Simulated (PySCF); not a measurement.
## Run report: Ir, charges calculation

- system: Ir (1 atom in the cell)
- method: Hartree-Fock of a periodic cell in Gaussian orbitals, HF, DZVP-MOLOPT-HYB/GTH-HYB (UZH), no spin polarisation (PySCF 2.14.0)

The structure derives from an entry of the Crystallography Open Database.

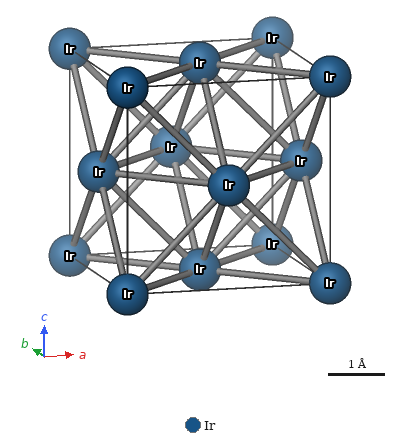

Fig. 1: The structure (ball-and-stick view of the cell 4 times as large as that of the calculation, set on its symmetry axes, seen slightly off an axis).

**Input**
```python
import json
import numpy as np
from pyscf.pbc import gto, scf, dft, df
from pyscf.pbc.tools import pyscf_ase
from ase.spacegroup import crystal

atoms = crystal(['Ir'], [[0.0, 0.0, 0.0]],
                spacegroup=225, setting=1, cellpar=[3.8312, 3.8312, 3.8312, 90.0, 90.0, 90.0], primitive_cell=True)  # Fm-3m: Ir 4a
cell = pyscf_ase.cell_from_ase(atoms)
cell.basis = 'DZVP-MOLOPT-HYB-GTH-q17'
cell.pseudo = 'GTH-HYB-q17'
cell.ke_cutoff = 103  # hartree
cell.exp_to_discard = 0.02
cell.precision = 1e-08
cell.max_memory = 5040  # MB
cell.verbose = 4
cell.build()

res = {}
kpts = cell.make_kpts([2, 2, 2])
mf = scf.KRHF(cell, kpts, exxdiv='ewald')
mf = mf.density_fit()
mf.with_df._cderi = 'cderi.h5'  # three-centre integrals saved by an earlier run on this cell, basis and mesh
mf = mf.smearing(sigma=0.00183747, method='fermi')  # hartree
mf.conv_tol = 1e-07
mf.max_cycle = 60

mf.kernel()
res.update(converged=bool(mf.converged), e_tot=mf.e_tot, nelec=cell.nelectron, nao=cell.nao, mesh=list(map(int, cell.mesh)), a=cell.lattice_vectors().tolist(), coords=cell.atom_coords().tolist(),
           mo_energy=[np.real(x).tolist() for x in mf.mo_energy], mo_occ=[np.real(x).tolist() for x in mf.mo_occ])
res.update(e_free=mf.e_free, e_zero=mf.e_zero)
res.update(kpts=cell.get_scaled_kpts(kpts).tolist())
res['parts'] = {k: float(np.real(v)) for k, v in mf.scf_summary.items() if np.isscalar(v)}
json.dump(res, open('results.json', 'w'))
if not mf.converged:
    raise SystemExit('SCF not converged')

print('levels (eV)')
for i, kp in enumerate(res['kpts'][:40]):
    print('k %7.4f %7.4f %7.4f  ' % tuple(kp), ' '.join('%.3f' % (x * 27.211386) for x in res['mo_energy'][i][:14]))

# Mulliken populations
dm, s = np.asarray(mf.make_rdm1()), np.asarray(mf.get_ovlp())
sites = cell.aoslice_by_atom()[:, 2:]
tot = np.einsum('kij,kji->i', dm, s).real / len(kpts)
res['mulliken'] = [cell.atom_charge(i) - tot[a0:a1].sum() for i, (a0, a1) in enumerate(sites)]
print('Mulliken charges', np.round(res['mulliken'], 5))
res['meta_lowdin'] = mf.mulliken_meta()[1].tolist()
res['done'] = True
json.dump(res, open('results.json', 'w'))
```

Launch command:
```bash
OMP_NUM_THREADS=4 python -u run.py > log
```

**Output**
```
UserWarning: Electron number 17 and spin 0 are not consistent in cell

  warnings.warn('Electron number %d and spin %d are not consistent '
Discarded 0 diffused primitive functions, 0 contracted functions

PySCF version 2.14.0

[INPUT] verbose = 4
[INPUT] num. atoms = 1
[INPUT] num. electrons = 17
[INPUT] charge = 0
[INPUT] spin (= nelec alpha-beta = 2S) = 0
[INPUT] symmetry False subgroup None
[INPUT] Mole.unit = angstrom
[INPUT] Symbol           X                Y                Z      unit          X                Y                Z       unit  Magmom
[INPUT]  1 Ir     0.000000000000   0.000000000000   0.000000000000 AA    0.000000000000   0.000000000000   0.000000000000 Bohr   0.0

nuclear repulsion = -91.5082882225637
number of shells = 4
number of NR pGTOs = 96
number of NR cGTOs = 26
basis = DZVP-MOLOPT-HYB-GTH-q17
ecp = {}
lattice vectors  a1 [0.000000000, 3.619959364, 3.619959364]
                 a2 [3.619959364, 0.000000000, 3.619959364]
                 a3 [3.619959364, 3.619959364, 0.000000000]
dimension = 3
low_dim_ft_type = None
Cell volume = 94.8727
exp_to_discard = 0.02
rcut = 20.328825829899277 (nimgs = [5 5 5])
precision = 1e-08
pseudo = GTH-HYB-q17
ke_cutoff = 103
    = [25 25 25] mesh (15625 PWs)

******** <class 'pyscf.pbc.scf.smearing.SmearingKRHF'> ********
method = SmearingKRHF
initial guess = minao
damping factor = 0
level_shift factor = 0
DIIS = <class 'pyscf.scf.diis.CDIIS'>
diis_start_cycle = 1
diis_space = 8
diis_damp = 0
SCF conv_tol = 1e-07
SCF conv_tol_grad = None
SCF max_cycles = 60
direct_scf = True
direct_scf_tol = 1e-13

******** PBC SCF flags ********
N kpts = 8
Exchange divergence treatment (exxdiv) = ewald
    madelung (= occupied orbital energy shift) = 0.31663767551060135
    Total energy shift due to Ewald probe charge = -1/2 * Nelec*madelung = -2.69142024184
Smearing method = fermi
DF object = <pyscf.pbc.df.df.GDF object>
Set gradient conv threshold to 0.000316228

******** <class 'pyscf.pbc.df.rsdf_builder._RSNucBuilder'> ********
mesh = [9 9 9] (729 PWs)
ke_cutoff = 12.050701730027857
omega = 0.4282020781886455
exclude_d_aux = False
exclude_dd_block = True
j2c_eig_always = False
has_long_range = True
init E= -99.5140939782738
    sigma = 0.00183747  Optimized mu = 0.633837173842  entropy = 0.675950968772
    Total E(T) = -103.570459352928  Free energy = -103.571701392554  E0 = -103.571080372741
cycle= 1 E= -103.570459352928  delta_E= -4.06  |g|= 2.41  |ddm|= 12.5
    sigma = 0.00183747  Optimized mu = 1.21164758753  entropy = 0.562335144619
    Total E(T) = -104.010241672965  Free energy = -104.011274946923  E0 = -104.010758309944
cycle= 2 E= -104.010241672965  delta_E= -0.44  |g|=  1.1  |ddm|= 4.19
    sigma = 0.00183747  Optimized mu = 1.11963340965  entropy = 0.562335144619
    Total E(T) = -104.074332541317  Free energy = -104.075365815275  E0 = -104.074849178296
cycle= 3 E= -104.074332541317  delta_E= -0.0641  |g|= 0.107  |ddm|= 1.19
    sigma = 0.00183747  Optimized mu = 1.08416981791  entropy = 0.562335144619
    Total E(T) = -104.075807775298  Free energy = -104.076841049256  E0 = -104.076324412277
cycle= 4 E= -104.075807775298  delta_E= -0.00148  |g|= 0.00921  |ddm|= 0.23
    sigma = 0.00183747  Optimized mu = 1.09025406843  entropy = 0.562335144619
    Total E(T) = -104.075829142308  Free energy = -104.076862416266  E0 = -104.076345779287
cycle= 5 E= -104.075829142308  delta_E= -2.14e-05  |g|= 0.0021  |ddm|= 0.0272
    sigma = 0.00183747  Optimized mu = 1.08898390984  entropy = 0.562335144618
    Total E(T) = -104.075829644961  Free energy = -104.076862918919  E0 = -104.07634628194
cycle= 6 E= -104.075829644961  delta_E= -5.03e-07  |g|= 9.69e-05  |ddm|= 0.00444
    sigma = 0.00183747  Optimized mu = 1.08902197961  entropy = 0.562335144143
    Total E(T) = -104.075829645977  Free energy = -104.076862919934  E0 = -104.076346282955
cycle= 7 E= -104.075829645977  delta_E= -1.02e-09  |g|= 7.61e-06  |ddm|= 0.00018
    sigma = 0.00183747  Optimized mu = 1.08901996627  entropy = 0.562334704376
    Total E(T) = -104.07582967056  Free energy = -104.07686294371  E0 = -104.076346307135
```

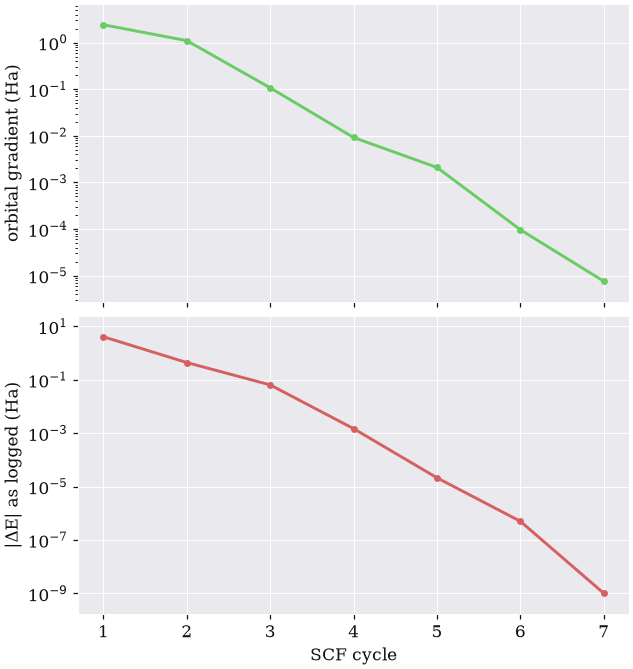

Fig. 2: Convergence of the self-consistent field: orbital gradient and size of the energy change against the SCF cycle. The residual falls at every step.

```
Extra cycle  E= -104.07582967056  delta_E= -2.46e-08  |g|= 3.56e-05  |ddm|= 0.00102
converged SCF energy = -104.07582967056
levels (eV)
k  0.0000  0.0000  0.0000   -82.117 -33.722 -33.722 -33.722 11.953 19.220 19.220 19.220 20.764 20.764 46.700 53.084 53.084 53.084
k -0.0000 -0.0000  0.5000   -81.984 -35.335 -33.996 -33.996 14.552 18.047 18.047 25.335 25.335 29.689 43.129 46.487 53.416 53.416
k  0.0000  0.5000 -0.0000   -81.984 -35.335 -33.996 -33.996 14.552 18.047 18.047 25.335 25.335 29.689 43.129 46.487 53.416 53.416
k  0.0000  0.5000  0.5000   -81.948 -35.264 -34.431 -34.431 13.095 14.969 23.362 34.395 34.479 34.479 45.227 45.227 46.104 62.431
k  0.5000  0.0000  0.0000   -81.984 -35.335 -33.996 -33.996 14.552 18.047 18.047 25.335 25.335 29.689 43.129 46.487 53.416 53.416
k  0.5000  0.0000  0.5000   -81.948 -35.264 -34.431 -34.431 13.095 14.969 23.362 34.395 34.479 34.479 45.227 45.227 46.104 62.431
k  0.5000  0.5000  0.0000   -81.948 -35.264 -34.431 -34.431 13.095 14.969 23.362 34.395 34.479 34.479 45.227 45.227 46.104 62.431
k  0.5000  0.5000  0.5000   -81.984 -35.335 -33.996 -33.996 14.552 18.047 18.047 25.335 25.335 29.689 43.129 46.487 53.416 53.416
Mulliken charges [0.]
 ** Mulliken pop on meta-lowdin orthogonal AOs **
 ** Mulliken pop  **
pop of  0 Ir 5s           1.96282
pop of  0 Ir 6s           0.51849
pop of  0 Ir 7s           0.03346
pop of  0 Ir 5px          1.58179
pop of  0 Ir 5py          1.58179
pop of  0 Ir 5pz          1.58179
pop of  0 Ir 6px          0.46053
pop of  0 Ir 6py          0.46053
pop of  0 Ir 6pz          0.46053
pop of  0 Ir 5dxy         1.40708
pop of  0 Ir 5dyz         1.40708
pop of  0 Ir 5dz^2        1.96575
pop of  0 Ir 5dxz         1.40708
pop of  0 Ir 5dx2-y2      1.96575
pop of  0 Ir 6dxy         0.01854
pop of  0 Ir 6dyz         0.01854
pop of  0 Ir 6dz^2        0.01344
pop of  0 Ir 6dxz         0.01854
pop of  0 Ir 6dx2-y2      0.01344
pop of  0 Ir 5f-3         0.01660
pop of  0 Ir 5f-2         0.01289
pop of  0 Ir 5f-1         0.02011
pop of  0 Ir 5f+0         0.01133
pop of  0 Ir 5f+1         0.02011
pop of  0 Ir 5f+2         0.02538
pop of  0 Ir 5f+3         0.01660
 ** Mulliken atomic charges  **
charge of    0Ir =      0.00000
```

**Results in brief**

```tsv
quantity	value
outcome	converged
space group (tolerance 0.01 Å)	Fm-3m (225)
electrons treated	17
free energy	−2832.0757 eV
total energy	−2832.0476 eV
Fermi energy	29.634 eV
gap on the k-point mesh	none (metallic)
hardware	4 threads of Arm Neoverse V1, 24 GiB of memory available, shared host
wall time	5.2 s (CPU time 11 s)
peak memory	0.16 GiB
```

**Remarks**

Points of doubt noted for this run: coarse mesh. Spin–orbit coupling is left out, which matters for Ir. The k-point mesh is coarse for a cell of this size, so the results may not be converged.
